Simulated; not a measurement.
# SrBrF seen along its three axes

SrBrF in the tetragonal space group P4/nmm; a = 4.118 Å and c = 7.134 Å. Cell and atoms were relaxed with LDA.

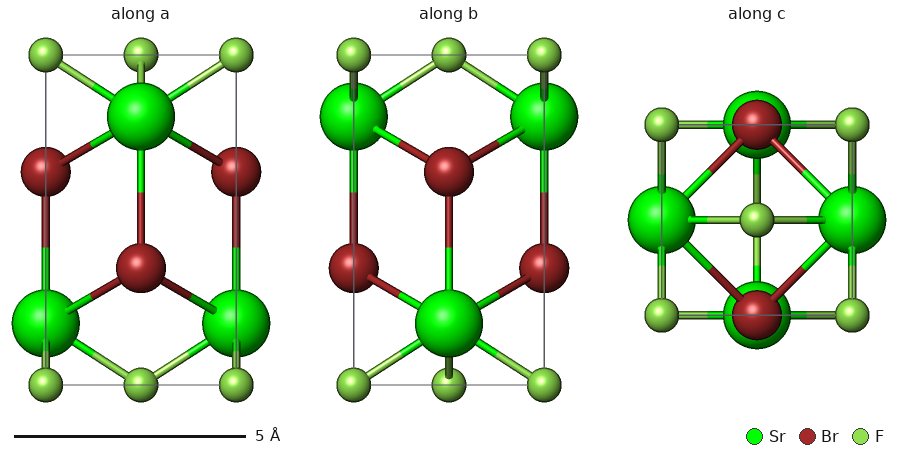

Down c the outline of the cell is a square, 4.12 Å on a side. The other two views show the cell's height c = 7.13 Å.

Atoms that lie behind one another merge in such a view: the 18 balls drawn show at 12 places down a, 12 places down b and 9 places down c.

The structure is taken as given: this run doesn't tell whether it is the form that the compound takes at room conditions.

Run time: 18 s on 4 threads of Arm Neoverse V1, shared host (cell relaxation, LDA, SrBrF, 6 atoms, k-mesh 6×6×4, cutoff 420 eV).
